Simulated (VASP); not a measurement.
# Infrared lines of HfO₂

HfO₂, cubic, space group Fm3̄m (No. 225), a = 4.981 Å. The modes were computed with LDA in VASP (14 × 14 × 14 k-points), at the computed lattice constants. Each line is drawn with a width of 8 cm⁻¹, chosen for the plot; the lines are those of transverse modes, and the longitudinal ones of polar modes lie higher.

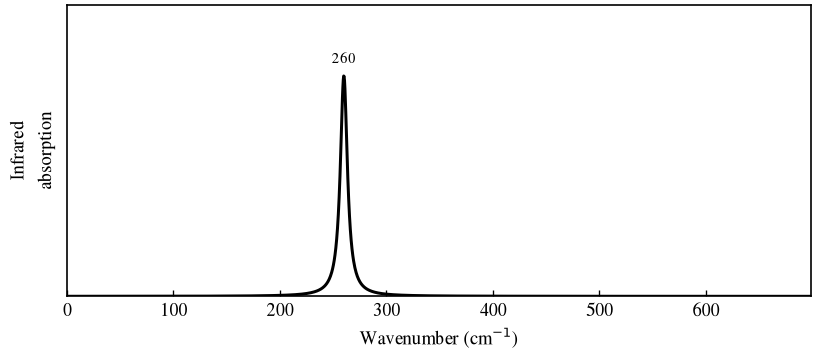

**At which wavenumber is the strongest infrared line?** 260.1 cm⁻¹.

**How many lines does the infrared spectrum show, counting those above 3 % of the strongest?** One, although there are 6 optical modes at the zone centre.

Pure HfO₂ takes this form only at high temperature.

The run (VASP, DFPT phonons and dielectric response, LDA, HfO2, 3 atoms, k-mesh 14×14×14, cutoff 560 eV) took 5.4 min on 4 MPI ranks of AMD EPYC 9R14 (Zen 4), shared host.
